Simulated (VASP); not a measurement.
## BeOs3: convergence with the SCF solver and smearing

Aim: find what the SCF solver and smearing change for BeOs3, and what they cost. The atoms are off their equilibrium sites, so that forces can be compared too. The series runs use PBEsol, on a cell relaxed with PBE. The SCF solver tried: ALGO = Normal; ALGO = Fast; ALGO = VeryFast; ALGO = All; ALGO = Damped; AMIX = 0.1, BMIX = 0.01; AMIX = 0.8; IMIX = 1, AMIX = 0.2. The smearing tried: ISMEAR = -1, SIGMA = 0.01; ISMEAR = -1, SIGMA = 0.05; ISMEAR = -1, SIGMA = 0.1; ISMEAR = -1, SIGMA = 0.2; ISMEAR = -1, SIGMA = 0.5; ISMEAR = 1, SIGMA = 0.01; ISMEAR = 1, SIGMA = 0.05; ISMEAR = 1, SIGMA = 0.1; ISMEAR = 1, SIGMA = 0.2; ISMEAR = 1, SIGMA = 0.5; ISMEAR = -5. The cell is invented: it takes the structure of a Materials Project entry for MgRh3 (space group 44 there), with all of its atoms replaced by other elements, volume scaled by an estimate. It may not be a known or stable phase.

Method: PBE; plane waves and PAW (Os, Be), in the first sound run; inputs show where later runs differ, in VASP 6.6.1.

## Step 1: Set-up

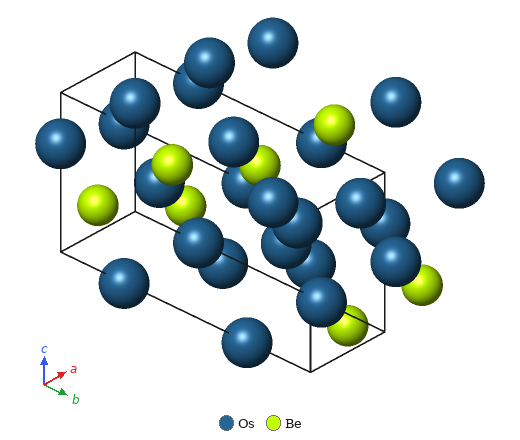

The starting structure, seen from a free direction (osmium blue, beryllium green). 2×1×1 cells are drawn. This picture shows the conventional cell, with its axes. Some periodic images of atoms are drawn too.

## Step 2: Relaxation of the start cell

Properties are meant for the cell that this level of theory prefers, so cell and atoms are relaxed first (ISIF = 3) until forces and stress are small; EDIFFG sets the threshold. PBE, the usual starting point, adds the gradient of the density.

File INCAR:

```
SYSTEM = BeOs3
PREC = Accurate
ENCUT = 400
EDIFF = 1E-06
NELM = 100
ISMEAR = -1
SIGMA = 0.05
LREAL = .FALSE.
ALGO = Normal
GGA = PE
LORBIT = 11
LWAVE = .FALSE.
LCHARG = .FALSE.
KPAR = 2
IBRION = 2
NSW = 60
ISIF = 3
EDIFFG = -0.01
```

File POSCAR:

```
BeOs3
1.0
   -1.3017810000      4.1134900000      2.2256720000
    1.3017810000     -4.1134900000      2.2256720000
    1.3017810000      4.1134900000     -2.2256720000
Os Be
3 1
Direct
    0.7405709800      0.9945265800      0.7460444000
    0.2484821800      0.9945265800      0.2539556000
    0.6785007300      0.6785007300      0.0000000000
    0.1657841000      0.6657841000      0.5000000000
```

File KPOINTS:

```
Automatic mesh
0
Gamma
8 8 8
0 0 0
```

Potentials, in the order of the species: Os and Be (PBE family, release 64).

Launch:

```console
> mpirun -np 2 vasp_std
```

What it wrote:

```text
[banner, memory and clock lines left out]
running    2 mpi-ranks, on    1 nodes
 distrk:  each k-point on    1 cores,    2 groups
 distr:  one band on    1 cores,    1 groups

 POSCAR found type information on POSCAR OsBe
 POSCAR found :  2 types and       4 ions
 LDA part: xc-table for (Slater+PW92), standard interpolation
 POSCAR, INCAR and KPOINTS ok, starting setup
 FFT: planning ... GRIDC
 FFT: planning ... GRID_SOFT
 FFT: planning ... GRID
 WAVECAR not read
 entering main loop
       N       E                     dE             d eps       ncg     rms          rms(c)
DAV:   1     0.139471633069E+03    0.13947E+03   -0.10762E+04  3230   0.118E+03
DAV:   2    -0.247215495311E+02   -0.16419E+03   -0.15953E+03  3379   0.420E+02
DAV:   3    -0.379787329340E+02   -0.13257E+02   -0.12801E+02  4700   0.828E+01
DAV:   4    -0.382818398582E+02   -0.30311E+00   -0.30137E+00  3979   0.153E+01
DAV:   5    -0.382872856142E+02   -0.54458E-02   -0.54380E-02  4811   0.165E+00    0.355E+01
DAV:   6    -0.362665669859E+02    0.20207E+01   -0.54587E+00  4311   0.154E+01    0.165E+01
DAV:   7    -0.359179210062E+02    0.34865E+00   -0.10969E+00  4886   0.749E+00    0.407E+00
DAV:   8    -0.359024330951E+02    0.15488E-01   -0.41951E-01  5017   0.544E+00    0.173E+00
DAV:   9    -0.358720707156E+02    0.30362E-01   -0.17398E-01  5059   0.342E+00    0.286E-01
DAV:  10    -0.358720675442E+02    0.31714E-05   -0.60425E-03  3480   0.665E-01    0.120E-01
DAV:  11    -0.358720371963E+02    0.30348E-04   -0.31421E-04  4803   0.153E-01    0.782E-02
DAV:  12    -0.358720425877E+02   -0.53914E-05   -0.37023E-05  3472   0.522E-02    0.131E-02
DAV:  13    -0.358720371783E+02    0.54094E-05   -0.35810E-06  3231   0.133E-02    0.240E-03
DAV:  14    -0.358720365140E+02    0.66428E-06   -0.30530E-07  1820   0.578E-03
   1 F= -.35872037E+02 E0= -.35859461E+02  d E =-.358720E+02
 curvature:   0.00 expect dE= 0.000E+00 dE for cont linesearch  0.000E+00
 trial: gam= 0.00000 g(F)=  0.384E-01 g(S)=  0.810E+01 ort = 0.000E+00 (trialstep = 0.100E+01)
 search vector abs. value=  0.814E+01
 bond charge predicted
       N       E                     dE             d eps       ncg     rms          rms(c)
DAV:   1    -0.663077448259E+02   -0.30436E+02   -0.72099E+02  3831   0.173E+02    0.324E+01
DAV:   2    -0.314677137366E+02    0.34840E+02   -0.13468E+02  4506   0.703E+01    0.238E+01
DAV:   3    -0.311874872464E+02    0.28023E+00   -0.70831E+00  4734   0.155E+01    0.135E+01
DAV:   4    -0.319991030920E+02   -0.81162E+00   -0.79158E+00  5373   0.141E+01    0.831E+00
DAV:   5    -0.311834541402E+02    0.81565E+00   -0.41100E+00  6092   0.128E+01    0.388E+00
DAV:   6    -0.311807839898E+02    0.26702E-02   -0.17449E-01  4228   0.273E+00    0.146E+00
DAV:   7    -0.311798053735E+02    0.97862E-03   -0.41417E-02  4834   0.994E-01    0.759E-01
DAV:   8    -0.311807650136E+02   -0.95964E-03   -0.37345E-03  4707   0.384E-01    0.201E-01
DAV:   9    -0.311808474572E+02   -0.82444E-04   -0.66841E-04  4888   0.155E-01    0.439E-02
DAV:  10    -0.311808333915E+02    0.14066E-04   -0.89468E-05  4956   0.629E-02    0.118E-02
DAV:  11    -0.311808326861E+02    0.70543E-06   -0.12862E-05  4360   0.193E-02    0.415E-03
DAV:  12    -0.311808326339E+02    0.52251E-07   -0.52860E-07  1851   0.634E-03
   2 F= -.31180833E+02 E0= -.31154466E+02  d E =0.469120E+01
[... from here on, the cycles between the ionic steps are left out ...]
   3 F= -.36698837E+02 E0= -.36683562E+02  d E =-.826800E+00
   4 F= -.36719133E+02 E0= -.36704235E+02  d E =-.847097E+00
   5 F= -.36719698E+02 E0= -.36704872E+02  d E =-.847662E+00
   6 F= -.36740630E+02 E0= -.36726025E+02  d E =-.209317E-01
   7 F= -.36741171E+02 E0= -.36726546E+02  d E =-.214725E-01
   8 F= -.36750729E+02 E0= -.36736230E+02  d E =-.955781E-02
   9 F= -.36751960E+02 E0= -.36737513E+02  d E =-.107889E-01
  10 F= -.36757174E+02 E0= -.36743223E+02  d E =-.521378E-02
  11 F= -.36757187E+02 E0= -.36743206E+02  d E =-.522719E-02
  12 F= -.36762230E+02 E0= -.36748468E+02  d E =-.504304E-02
  13 F= -.36768485E+02 E0= -.36755482E+02  d E =-.112975E-01
  14 F= -.36772671E+02 E0= -.36760185E+02  d E =-.418611E-02
  15 F= -.36773528E+02 E0= -.36761443E+02  d E =-.504375E-02
  16 F= -.36774083E+02 E0= -.36762202E+02  d E =-.554338E-03
  17 F= -.36774116E+02 E0= -.36762196E+02  d E =-.587259E-03
  18 F= -.36774609E+02 E0= -.36762779E+02  d E =-.493470E-03
  19 F= -.36774711E+02 E0= -.36762996E+02  d E =-.595832E-03
  20 F= -.36774739E+02 E0= -.36762990E+02  d E =-.623838E-03
  21 F= -.36775206E+02 E0= -.36763494E+02  d E =-.466175E-03
  22 F= -.36775585E+02 E0= -.36763942E+02  d E =-.845382E-03
  23 F= -.36775586E+02 E0= -.36763941E+02  d E =-.846118E-03
  24 F= -.36775640E+02 E0= -.36764005E+02  d E =-.544398E-04
  25 F= -.36775643E+02 E0= -.36764012E+02  d E =-.578283E-04
 curvature:  -0.56 expect dE=-0.622E-04 dE for cont linesearch -0.368E-08
 trial: gam= 0.89224 g(F)=  0.148E-04 g(S)=  0.959E-04 ort = 0.100E-05 (trialstep = 0.474E+00)
 search vector abs. value=  0.235E-03
 bond charge predicted
       N       E                     dE             d eps       ncg     rms          rms(c)
DAV:   1    -0.367757311306E+02   -0.87153E-04   -0.63084E-03  3230   0.546E-01    0.634E-02
DAV:   2    -0.367756948830E+02    0.36248E-04   -0.45499E-04  4983   0.184E-01    0.487E-02
DAV:   3    -0.367756716846E+02    0.23198E-04   -0.23969E-04  5156   0.126E-01    0.208E-02
DAV:   4    -0.367756641120E+02    0.75726E-05   -0.37941E-05  4894   0.515E-02    0.627E-03
DAV:   5    -0.367756639000E+02    0.21197E-06   -0.32847E-06  2595   0.146E-02
  26 F= -.36775664E+02 E0= -.36764022E+02  d E =-.204717E-04
 trial-energy change:   -0.000020  1 .order   -0.000024   -0.000053    0.000004
 step:   0.4408(harm=  0.4408)  dis= 0.00062  next Energy=   -36.775668 (dE=-0.246E-04)
 reached required accuracy - stopping structural energy minimisation
```

The job ended after 5.5 min (2 MPI ranks of AMD EPYC 9R14 (Zen 4), shared host; peak memory 0.42 GiB; 11 min of CPU time).

Lines that name or quote the potential files are left out of all logs, and their timing lines are given in words.

From OUTCAR (step 2):

```text
ion  position               nearest neighbor table
   1  0.741  0.995  0.746-   4 2.50   3 2.52   3 2.54   3 2.54   4 2.58   4 2.58   2 2.58   2 2.58
                             2 2.58   2 2.58
   2  0.248  0.995  0.254-   4 2.50   3 2.52   3 2.54   3 2.54   4 2.58   4 2.58   1 2.58   1 2.58
                             1 2.58   1 2.58
   3  0.679  0.679  0.000-   1 2.52   2 2.52   4 2.53   4 2.53   2 2.54   2 2.54   1 2.54   1 2.54
                             4 2.63   4 2.63
   4  0.166  0.666  0.500-   2 2.50   1 2.50   3 2.53   3 2.53   1 2.58   1 2.58   2 2.58   2 2.58
                             3 2.63   3 2.63

  LATTYP: Found a body centered orthorhombic cell.
 ALAT       =     2.6035620000
 B/A-ratio  =     1.7097130777
 C/A-ratio  =     3.1598940221

 Subroutine GETGRP returns: Found  4 space group operations
 (whereof  4 operations were pure point group operations)

The static configuration has the point symmetry C_2v.

 Found     95 irreducible k-points:

   k-points           NKPTS =     95   k-points in BZ     NKDIM =     95   number of bands    NBANDS=     17

   dimension x,y,z NGX =    32 NGY =   32 NGZ =   32
   dimension x,y,z NGXF=    64 NGYF=   64 NGZF=   64

   ENCUT  =  400.0 eV  29.40 Ry    5.42 a.u.   7.92  7.92  7.92*2*pi/ulx,y,z

   NELECT =      26.0000    total number of electrons

 k-points in reciprocal lattice and weights: Automatic mesh
   0.00000000  0.00000000  0.00000000       0.002
   0.12500000  0.00000000  0.00000000       0.008
   0.25000000  0.00000000  0.00000000       0.008
   0.37500000  0.00000000 -0.00000000       0.008
   0.50000000  0.00000000  0.00000000       0.004
   0.00000000  0.12500000  0.00000000       0.008
   0.12500000  0.12500000  0.00000000       0.016
   0.25000000  0.12500000 -0.00000000       0.016
   0.37500000  0.12500000  0.00000000       0.016
[...]
-0.37500000 -0.37500000  0.37500000       0.004
   0.50000000  0.50000000  0.50000000       0.002

 average (electrostatic) potential at core
       1 -44.5145       2 -44.5145       3 -44.4010       4 -31.8772

 E-fermi :   7.8185

 k-point     1 :       0.0000    0.0000    0.0000
  band No.  band energies     occupation
    ...
      8       5.9144      2.00000
      9       6.4437      2.00000
     10       6.5633      2.00000
     11       6.6152      2.00000
     12       6.8250      2.00000
     13       8.1463      0.00284
     14       8.1818      0.00140
     15       9.0553      0.00000
     16       9.2610      0.00000
     17       9.3944      0.00000

 k-point     2 :       0.1250    0.0000    0.0000
  band No.  band energies     occupation
    ...
      8       5.7313      2.00000
      9       6.1518      2.00000
     10       6.2965      2.00000
     11       6.4328      2.00000
     12       6.8950      2.00000
     13       8.1426      0.00306
     14       8.2647      0.00027
     15       8.7641      0.00000
     16       9.3949      0.00000
     17       9.4004      0.00000

 k-point     3 :       0.2500    0.0000    0.0000
  band No.  band energies     occupation
    ...
      9       5.4855      2.00000
     10       5.9710      2.00000
     11       6.2096      2.00000
     12       6.9567      2.00000
     13       7.3389      1.99986
     14       8.3590      0.00004
     15       8.6446      0.00000
     16       9.2752      0.00000
     17       9.6209      0.00000

  Total        0.0051209     -0.0282925     -0.0006250      0.0000000      0.0000000      0.0000000
  in kB        0.1518919     -0.8391822     -0.0185376      0.0000000      0.0000000      0.0000000
  external PRESSURE =      -0.2352760 kB  Pullay stress =       0.0000000 kB

  energy-cutoff  :      400.00
  volume of cell :       54.02
      direct lattice vectors                 reciprocal lattice vectors
    -1.365691747  4.350007066  2.273120667     0.000000000  0.114942342  0.219961926
     1.365691747 -4.350007066  2.273120667     0.366114829  0.000000000  0.219961926
     1.365691747  4.350007066 -2.273120667     0.366114829  0.114942342  0.000000000

 POSITION                                       TOTAL-FORCE (eV/Angst)
 -----------------------------------------------------------------------------------
      0.00000      6.38595      0.00750         0.000000     -0.007872      0.002833
     -0.00000      2.31406      0.00750        -0.000000      0.007872      0.002833
      1.36569      4.35001      0.83221         0.000000     -0.000000     -0.006340
      1.36569      0.00000      0.66822        -0.000000      0.000000      0.000673
 -----------------------------------------------------------------------------------
    total drift:                                0.000000      0.000000     -0.000172

  FREE ENERGIE OF THE ION-ELECTRON SYSTEM (eV)
  ---------------------------------------------------
  free  energy   TOTEN  =       -36.7756639000 eV

  energy  without entropy=      -36.7523808257  energy(sigma->0) =      -36.76402236

 reached required accuracy - stopping structural energy minimisation

 total charge
# of ion       s       p       d       tot
------------------------------------------
    1        0.676   0.733   6.041   7.450
    2        0.676   0.733   6.041   7.450
    3        0.676   0.720   6.072   7.468
    4        0.354   0.540   0.000   0.894
--------------------------------------------------
tot          2.381   2.726  18.155  23.262

[... 3 further parts left out ...]
```

CONTCAR:

```
BeOs3
   1.00000000000000
    -1.3656917465952867    4.3500070663145438    2.2731206670255757
     1.3656917465952867   -4.3500070663145438    2.2731206670255757
     1.3656917465952867    4.3500070663145438   -2.2731206670255757
  Os              Be
     3     1
Direct
     0.7356668090670740    0.0016502438180428    0.7340165652490312
     0.2676336785690183    0.0016502438180428    0.2659834347509685
     0.6830547435371427    0.6830547435371427    1.0000000000000000
     0.1469827588267762    0.6469827588267761    0.5000000000000000
```

After so large a change of volume the plane waves of the start cell no longer fit, so the final stress carries a basis-set error. The run keeps the 4 symmetry operations of its start, so it cannot find a distortion of lower symmetry.

Relaxation path (22 of 26):

| step | energy less that of the first step (eV) | largest force (eV/Å) | pressure (GPa) | volume (Å³) |
| --- | --- | --- | --- | --- |
| 1 | 0.0000 | 0.6776 | 50.05 | 47.67 |
| 2 | 4.6912 | 0.9028 | -49.15 | 78.22 |
| 3 | -0.8268 | 0.5426 | -6.41 | 54.68 |
| 5 | -0.8477 | 0.5080 | -0.28 | 53.62 |
| 6 | -0.8686 | 0.2096 | 0.29 | 53.58 |
| 7 | -0.8691 | 0.2119 | 0.43 | 53.57 |
| 8 | -0.8787 | 0.2166 | -0.65 | 53.80 |
| 9 | -0.8799 | 0.3181 | -1.14 | 53.92 |
| 11 | -0.8852 | 0.3175 | 1.63 | 53.51 |
| 12 | -0.8902 | 0.2402 | 1.23 | 53.60 |
| 13 | -0.8964 | 0.2016 | 0.15 | 53.87 |
| 14 | -0.9006 | 0.1175 | -0.24 | 54.00 |
| 15 | -0.9015 | 0.0881 | -0.50 | 54.09 |
| 16 | -0.9020 | 0.0819 | 0.61 | 53.92 |
| 18 | -0.9026 | 0.0668 | 0.11 | 54.00 |
| 19 | -0.9027 | 0.0469 | -0.24 | 54.06 |
| 20 | -0.9027 | 0.0524 | -0.15 | 54.04 |
| 21 | -0.9032 | 0.0388 | -0.12 | 54.04 |
| 22 | -0.9035 | 0.0262 | -0.06 | 54.02 |
| 24 | -0.9036 | 0.0171 | 0.09 | 53.99 |
| 25 | -0.9036 | 0.0143 | 0.15 | 53.99 |
| 26 | -0.9036 | 0.0084 | -0.02 | 54.02 |

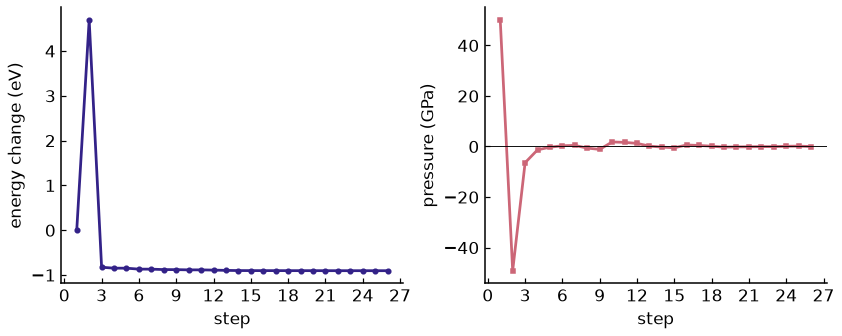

Energy and pressure along the relaxation.

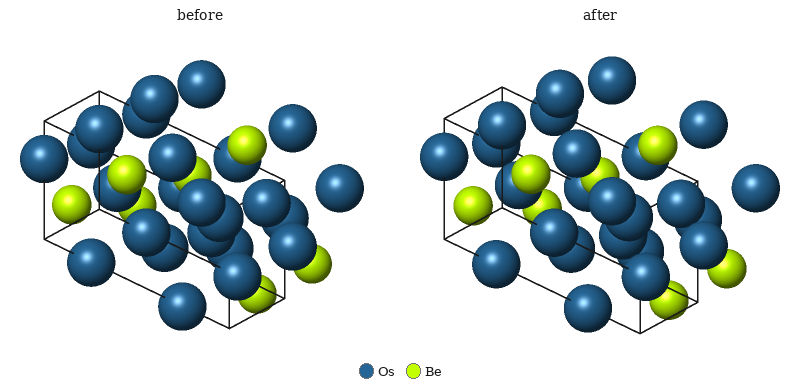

The structure before and after the relaxation, drawn at the same scale.

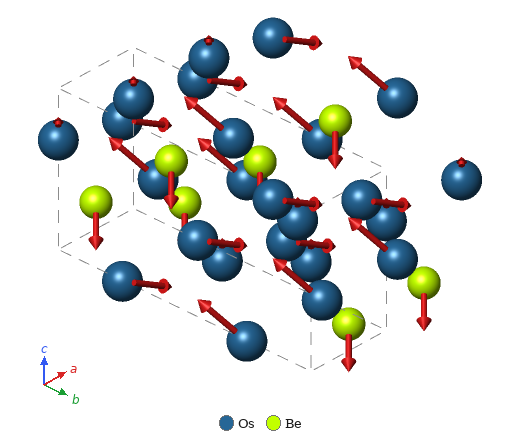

Displacements in the relaxation, exaggerated, measured against the changing cell; the longest in the cell stands for 0.11 Å. 2×1×1 conventional cells are drawn. Some periodic images of atoms are drawn too.

| conventional cell, symmetrised | before | after | change |
| --- | --- | --- | --- |
| a (Å) | 2.604 | 2.731 | +4.9 % |
| b (Å) | 8.227 | 8.700 | +5.7 % |
| c (Å) | 4.451 | 4.546 | +2.1 % |
| volume (Å³/atom) | 11.92 | 13.50 | +13.3 % |

The atoms that moved most (Å, as changes of fractional coordinates times the final cell):

| atom | dx | dy | dz | length |
| --- | --- | --- | --- | --- |
| Os2 | 0.000 | 0.105 | 0.032 | 0.110 |
| Os1 | 0.000 | -0.105 | 0.032 | 0.110 |
| Be4 | 0.000 | 0.000 | -0.085 | 0.085 |
| Os3 | 0.000 | 0.000 | 0.021 | 0.021 |

Final coordinates:

```
Os Be
1.0
    -1.36569    4.35001    2.27312
     1.36569   -4.35001    2.27312
     1.36569    4.35001   -2.27312
Os Be
3 1
Direct
  0.73567 0.00165 0.73402
  0.26763 0.00165 0.26598
  0.68305 0.68305 0.00000
  0.14698 0.64698 0.50000
```

Numbers from this step:

```yaml
electrons: 26
bands: 17
irreducible_k_points: 95
symmetry_operations: 4
free_energy_toten: -36.78 eV
energy_at_zero_smearing: -36.76 eV
fermi_energy: 7.819 eV
pressure: -0.02353 GPa
metallic: yes
scf_cycles_over_all_ionic_steps: 173
```

It ends with a largest force of 0.008 eV/Å and a pressure of -0.02 GPa.

(Part 1 of 5 ends here.)

[Lines on the potential files, build, host, timing and source positions are cut from VASP's logs without a mark.]

[Logs are printed without paths, hosts, clocks, repeated set-up lines and the standing remarks that a program may print on its own settings, such as how far it seeks lower states.]

[Hosts, paths, dates, database ids (printed as entryN), source tags and the programs' standing remarks are cut or masked in the printed files.]

[A measured line is paired with the nearest computed mode of its activity, which favours agreement.]

[In band tables of VASP the shares of atoms and orbitals are scaled to a sum of 1 inside the atoms' spheres.]
